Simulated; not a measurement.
Run report: Zr8SeO15, field-gradient calculation (part 1 of 2)

- system: Zr8SeO15 (defect cell, 24 atoms in the cell)
- method: DFT, PBE, plane waves, PAW, Ueff = -5 eV on Zr d, no spin polarisation

The structure derives from an entry of the Crystallography Open Database. Some settings of this run were made unusual or wrong on purpose. Figures and captions count atoms from 1; the log counts them from 0 in places.

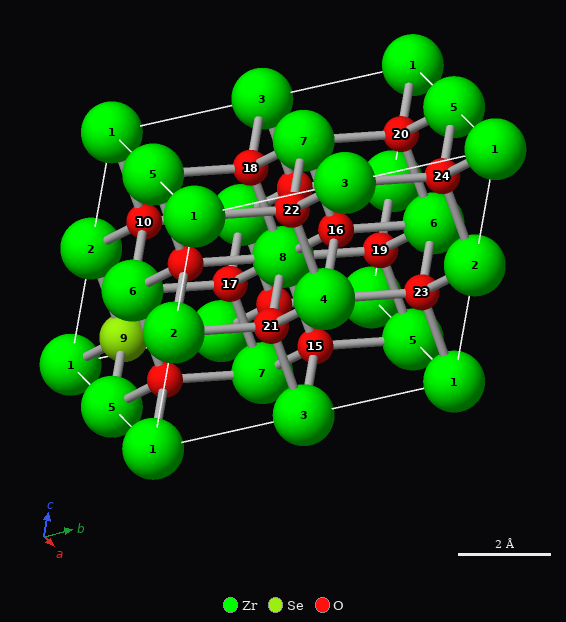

**Figure 1.** The structure (ball-and-stick view of the cell of the calculation, seen slightly off an axis; atoms are numbered from 1 in the order of the input).

Input:
```yaml
crystal:
  lattice:
    - [0.0, 5.07, 5.07]
    - [5.07, 0.0, 5.07]
    - [5.07, 5.07, 0.0]
  atoms:
    - { symbol: Zr, position: [0.0, 0.0, 0.0] }
    - { symbol: Zr, position: [0.0, 0.0, 0.5] }
    - { symbol: Zr, position: [0.0, 0.5, 0.0] }
    - { symbol: Zr, position: [0.0, 0.5, 0.5] }
    - { symbol: Zr, position: [0.5, 0.0, 0.0] }
    - { symbol: Zr, position: [0.5, 0.0, 0.5] }
    - { symbol: Zr, position: [0.5, 0.5, 0.0] }
    - { symbol: Zr, position: [0.5, 0.5, 0.5] }
    - { symbol: Se, position: [0.125, 0.125, 0.125] }
    - { symbol: O, position: [0.125, 0.125, 0.625] }
    - { symbol: O, position: [0.125, 0.625, 0.125] }
    - { symbol: O, position: [0.125, 0.625, 0.625] }
    - { symbol: O, position: [0.625, 0.125, 0.125] }
    - { symbol: O, position: [0.625, 0.125, 0.625] }
    - { symbol: O, position: [0.625, 0.625, 0.125] }
    - { symbol: O, position: [0.625, 0.625, 0.625] }
    - { symbol: O, position: [0.375, 0.375, 0.375] }
    - { symbol: O, position: [0.375, 0.375, 0.875] }
    - { symbol: O, position: [0.375, 0.875, 0.375] }
    - { symbol: O, position: [0.375, 0.875, 0.875] }
    - { symbol: O, position: [0.875, 0.375, 0.375] }
    - { symbol: O, position: [0.875, 0.375, 0.875] }
    - { symbol: O, position: [0.875, 0.875, 0.375] }
    - { symbol: O, position: [0.875, 0.875, 0.875] }
kpoints:
  mp_grid: { grid: [3, 3, 3] }
scf:
  occupations: { method: fermi_dirac, width: 0.01 }
  max_iter: 100
hamiltonian:
  xc: pbe
  pseudopotentials: { kind: paw }
  hubbard: { sites: [{ species: Zr, l: d, u_eff: -5.0 }] }
output:
  forces: true
  stress: true
  populations: true
  efg:
    quadrupole_moments_barn: { Zr: -0.176, O: -0.02558 }
    contact_densities: true
```

Run on 1 thread of Arm Neoverse V1, 24 GiB of memory available, shared host.

Launch command:
```bash
dft run input.yaml --threads 1 --pin off --max-ram 2560MiB --backend cpu --events-out ev --progress --plain --runs-dir out
```

What the program printed:
```
Zr: projections on atomic orbitals take those of the free atom [Ar 3d10] 4s2 4p6 4d2 5s2, of charge +0.00 (hamiltonian.pseudopotentials.projection_atoms); the dataset's partial waves leave at most 4.4e-6 of an orbital's norm unspanned inside its sphere
Se: projections on atomic orbitals take those of the free atom [Ar] 3d10 4s2 4p4, of charge +0.00 (hamiltonian.pseudopotentials.projection_atoms); the dataset's partial waves leave at most 2.3e-6 of an orbital's norm unspanned inside its sphere
O: projections on atomic orbitals take those of the free atom [He] 2s2 2p4, of charge +0.00 (hamiltonian.pseudopotentials.projection_atoms); the dataset's partial waves leave at most 1.9e-8 of an orbital's norm unspanned inside its sphere
Zr: output.efg is read without spin–orbit coupling, which moves field gradients at and beside such atoms by some per cent and up to a factor of two; PAW files take it under magnetization.noncollinear and magnetization.spin_orbit
Engine: dft, aarch64-unknown-linux-gnu
Pseudopotentials: kind: paw
Pseudopotential: Zr, paw, valence charge 12, recommended cutoff 420 eV (normal), Zr.paw
Pseudopotential: Se, paw, valence charge 16, recommended cutoff 420 eV (normal), Se.paw
Pseudopotential: O, paw, valence charge 6, recommended cutoff 420 eV (normal), O.paw
Functional definition: PBE
  parameter kappa = 0.804
  parameter beta = 0.06672455060314922
  exchange = pbe_x(kappa = kappa, mu = beta*pi^2/3)
  correlation = pbe_c(beta = beta)
Crystal: 24 atoms, lattice volume = 260.648 Å³
Basis set: ecut = 420 eV, 5029 PW (Γ), exchange–correlation on 96×96×96 points (8 copies of the dense FFT grid, shifted against one another)
Bands: 125, of which v1, the nominal top of the filled ones, is band 101 counted from 1 (100 counted from 0)
Symmetry: 24 space group operations
Space group: F-43m (ITA 216), of the structure as read, at distance tolerance 6.4e-5 Å
k-points: 4 of 27 (time reversal used)
Non-local potential: Zr, projectors of the file, l = 0: 3, l = 1: 2, l = 2: 2, l = 3: 2
Non-local potential: Se, projectors of the file, l = 0: 2, l = 1: 2, l = 2: 3, l = 3: 1
Non-local potential: O, projectors of the file, l = 0: 2, l = 1: 2, l = 2: 1
PAW form: soft (Blöchl's): semilocal exchange-correlation on the pseudo side does not see the compensation charge
PAW one-centre angular grid: Zr, 590 points (default); XC on 64 Gauss nodes
PAW one-centre angular grid: Se, 590 points (default); XC on 64 Gauss nodes
PAW one-centre angular grid: O, 110 points (default); XC on 64 Gauss nodes
Initial density: superposition of atomic densities (chi_scale 0.1, normalization cell, long waves of neutral atoms under a Hubbard term (reshape's long-wave potential 0.08 eV rms, cloud 2.41 Å wide))
Initial wavefunctions: pseudopotential atomic-orbital guess
Functional: x = pbe(κ = 0.804, μ = 0.2195149727645171), c = pbe(β = 0.06672455060314922)
SCF iter   1: F=—  HF=-47520.315636 eV  |F-HF|=—  |Δ(HF+E_count)|=         —  Δρ=6.08e-2  dr2=1.10e1  ethr=3.10e-3  ⟨swp⟩=6.0  Hψ=1614  notcnv=0  defer=30
preconditioner: auto → Resta (q_TF=auto, 2.615 Å⁻¹)  ε∞=4.8  [insulator: Δε(μ)=1.468 eV  Ē_g=15.622 eV  σ=0.010 eV  W_gap=1.00  n_scr=64 (ndim 8)  ℏωp=30.5 eV  f_vac=0.000  D(μ)=0.00/eV (n_scr^D=0)  ε∞_Penn≈4.8]
SCF iter   2: F=—  HF=-47517.539712 eV  |F-HF|=—  |Δ(HF+E_count)|=    2.78e0  Δρ=3.20e-2  dr2=2.99e0  ethr=3.10e-3  ⟨swp⟩=3.0  Hψ=1008  notcnv=0  defer=70
SCF iter   3: F=—  HF=-47517.146306 eV  |F-HF|=—  |Δ(HF+E_count)|=   3.93e-1  Δρ=2.08e-2  dr2=9.11e-1  ethr=1.48e-3  ⟨swp⟩=2.8  Hψ=748  notcnv=0  defer=69
SCF iter   4: F=—  HF=-47517.031968 eV  |F-HF|=—  |Δ(HF+E_count)|=   1.14e-1  Δρ=5.35e-3  dr2=9.47e-2  ethr=4.51e-4  ⟨swp⟩=2.8  Hψ=785  notcnv=0  defer=69
SCF iter   5: F=—  HF=-47517.055315 eV  |F-HF|=—  |Δ(HF+E_count)|=   2.33e-2  Δρ=2.93e-3  dr2=2.28e-2  ethr=4.69e-5  ⟨swp⟩=3.0  Hψ=731  notcnv=0  defer=69
SCF iter   6: F=—  HF=-47517.060394 eV  |F-HF|=—  |Δ(HF+E_count)|=   5.08e-3  Δρ=1.66e-3  dr2=6.57e-3  ethr=1.13e-5  ⟨swp⟩=3.2  Hψ=714  notcnv=0  defer=69
SCF iter   7: F=—  HF=-47517.061200 eV  |F-HF|=—  |Δ(HF+E_count)|=   8.06e-4  Δρ=4.40e-4  dr2=3.54e-4  ethr=3.25e-6  ⟨swp⟩=2.2  Hψ=687  notcnv=0  defer=69
SCF iter   8: F=—  HF=-47517.061990 eV  |F-HF|=—  |Δ(HF+E_count)|=   7.90e-4  Δρ=1.23e-4  dr2=3.76e-5  ethr=1.75e-7  ⟨swp⟩=2.0  Hψ=822  notcnv=0  defer=69
SCF iter   9: F=—  HF=-47517.061669 eV  |F-HF|=—  |Δ(HF+E_count)|=   3.21e-4  Δρ=5.14e-5  dr2=5.71e-6  ethr=1.86e-8  ⟨swp⟩=2.0  Hψ=903  notcnv=0  defer=69
SCF iter  10: F=—  HF=-47517.061674 eV  |F-HF|=—  |Δ(HF+E_count)|=   5.20e-6  Δρ=2.21e-5  dr2=1.08e-6  ethr=2.83e-9  ⟨swp⟩=2.0  Hψ=687  notcnv=0  defer=69
SCF iter  11: F=—  HF=-47517.061674 eV  |F-HF|=—  |Δ(HF+E_count)|=   3.48e-7  Δρ=6.99e-6  dr2=1.01e-7  ethr=5.34e-10  ⟨swp⟩=2.0  Hψ=833  notcnv=0  defer=69
SCF iter  12: F=-47517.061674 eV  HF=-47517.061674 eV  |F-HF|=5.58e-9  |Δ(HF+E_count)|=   2.40e-7  Δρ=4.64e-6  dr2=5.33e-8  ethr=4.95e-11  ⟨swp⟩=11.5  Hψ=2255  notcnv=0
SCF 1 converged in 12 iterations: F = -47517.061674 eV  dr2 = 5.33e-8
  greatest PAW one-centre occupation: 1.000 electrons in one spin orbital (limit 2), on the Se atom at site 8 (counted from 0), in its partial waves of l = 2
```

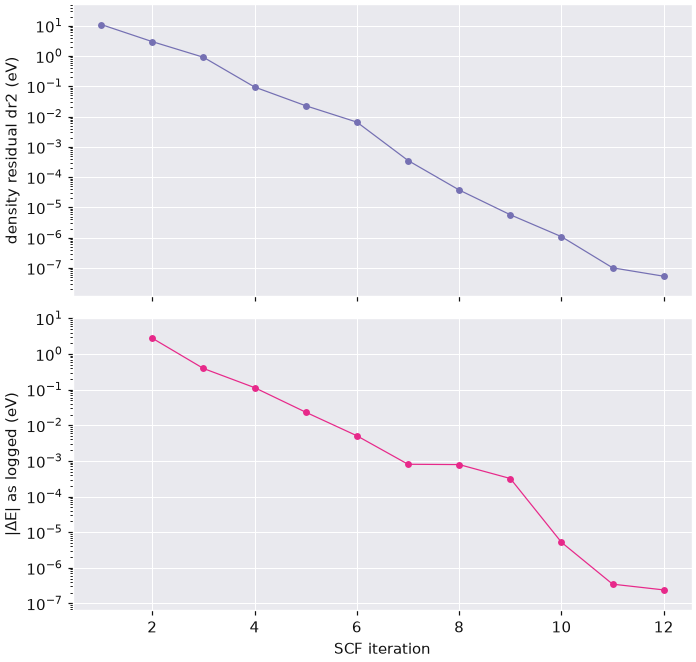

**Figure 2.** Convergence of the self-consistent field: density residual dr2 and size of the energy change against the SCF iteration. The residual falls at every step.

```
SCF converged after 12 iterations
Free energy (F): -47517.061674 eV
Harris-Foulkes:  -47517.061674 eV  (|F-HF|=5.58e-9)
Internal energy: -47517.061674 eV  (E = F + TS)
E sigma→0 (E₀):  -47517.061674 eV
Fermi energy:    14.058054 eV
--- Per-component energies (eV) ---
  E_band       = -657.591272
  E_kinetic    = 5488.247304
  E_local      = -11026.411762  (includes V_loc(G=0)·N_el)
  E_nonlocal   = 734.167445
  E_hartree    = 4096.800399
  E_xc         = -2538.949413
  E_vxc        = -3084.484442  (∫ρ·V_xc dr)
  E_hubbard    = -36.868164  (on-site DFT+U / exact-exchange correction)
  E_vhub       = -23.851903  (the Hubbard potential's part of the band-sum identity)
  E_paw        = -27902.206076  (= ΣΔE_a)
  E_vpaw       = -938.902139  (= ΣTr[D̂ρ^β])
  E_aug_tail   = 0.036849  (compensation charges beyond the density's cutoff)
  E_ewald      = -16331.878255
  E_smearing   = -0.000000  (= −TS)
  E_closure    = 0.000000  (closes the sum)
  Σ components = -47517.061674   (vs F -47517.061674, Δ=0.00e0)
--- Forces (eV/Å), atoms counted from 1 ---
  atom   1  Zr    -4.64095801    -4.64095801    -4.64095801
  atom   2  Zr     4.64095801     4.64095801    -4.64095801
  atom   3  Zr     4.64095801    -4.64095801     4.64095801
  atom   4  Zr    -0.06600062     0.06600062     0.06600062
  atom   5  Zr    -4.64095801     4.64095801     4.64095801
  atom   6  Zr     0.06600062    -0.06600062     0.06600062
  atom   7  Zr     0.06600062     0.06600062    -0.06600062
  atom   8  Zr    -0.06600062    -0.06600062    -0.06600062
  atom   9  Se    -0.00000000     0.00000000     0.00000000
  atom  10  O     -0.00000000     0.00000000     0.16349864
  atom  11  O     -0.00000000     0.16349864     0.00000000
  atom  12  O     -0.16349864     0.00000000     0.00000000
  atom  13  O      0.16349864     0.00000000    -0.00000000
  atom  14  O     -0.00000000    -0.16349864    -0.00000000
  atom  15  O     -0.00000000    -0.00000000    -0.16349864
  atom  16  O      0.00000000    -0.00000000    -0.00000000
  atom  17  O      0.00000000    -0.00000000    -0.00000000
  atom  18  O      0.00000000    -0.00000000     0.94631744
  atom  19  O      0.00000000     0.94631744     0.00000000
  atom  20  O     -0.94631744    -0.00000000    -0.00000000
  atom  21  O      0.94631744    -0.00000000    -0.00000000
  atom  22  O      0.00000000    -0.94631744     0.00000000
  atom  23  O      0.00000000     0.00000000    -0.94631744
  atom  24  O     -0.00000000     0.00000000     0.00000000
  max |Σ_I F_I| component: 2.45e-15 eV/Å
--- Stress (GPa, compression-positive) ---
       20.965280      -0.000000      -0.000000
        0.000000      20.965280       0.000000
       -0.000000       0.000000      20.965280
  P = ⅓ Tr σ = 20.9653 GPa (209.653 kbar)
```

Cost: the run behind this (24 atoms in its input) needed 31 s (wall time) on one thread of Arm Neoverse V1. The machine was shared, and the program was a development build.
